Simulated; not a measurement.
# MnI₂O₆: which moments are parallel?

MnI₂O₆, monoclinic, space group P2₁ (No. 4). Collinear spins, PBEsol+U. Red arrows stand for moments up, blue ones for moments down; the arrows' direction in space is only a way to draw them. Other atoms are drawn small. Thin lines mark a cell that repeats in the calculation.

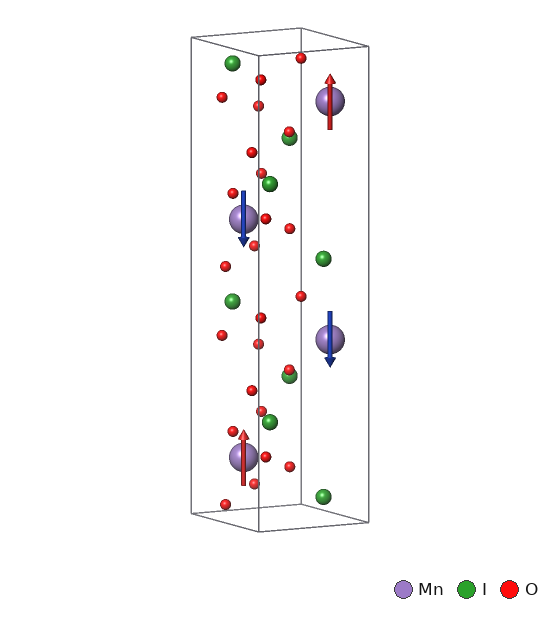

The Mn atoms carry 4.16 μB each, as the program attributes them to the atoms. Counted once each, as many moments point up as down, so the order is antiferromagnetic. Seen from any one Mn atom, both Mn at 5.03 Å are parallel; both Mn at 5.61 Å are parallel; both Mn at 5.95 Å are parallel; of the 4 Mn at 6.14 Å, 2 are parallel and 2 antiparallel. One run doesn't tell whether another order has a lower energy.

Measured cost: 6.4 s on 1 × NVIDIA GB200 (shared by up to 2 runs) with 32 threads of Arm Neoverse V2, shared host (SCF, PBEsol+U, spin-polarised, MnI2O6, 36 atoms, k-mesh 4×6×2, cutoff 420 eV).
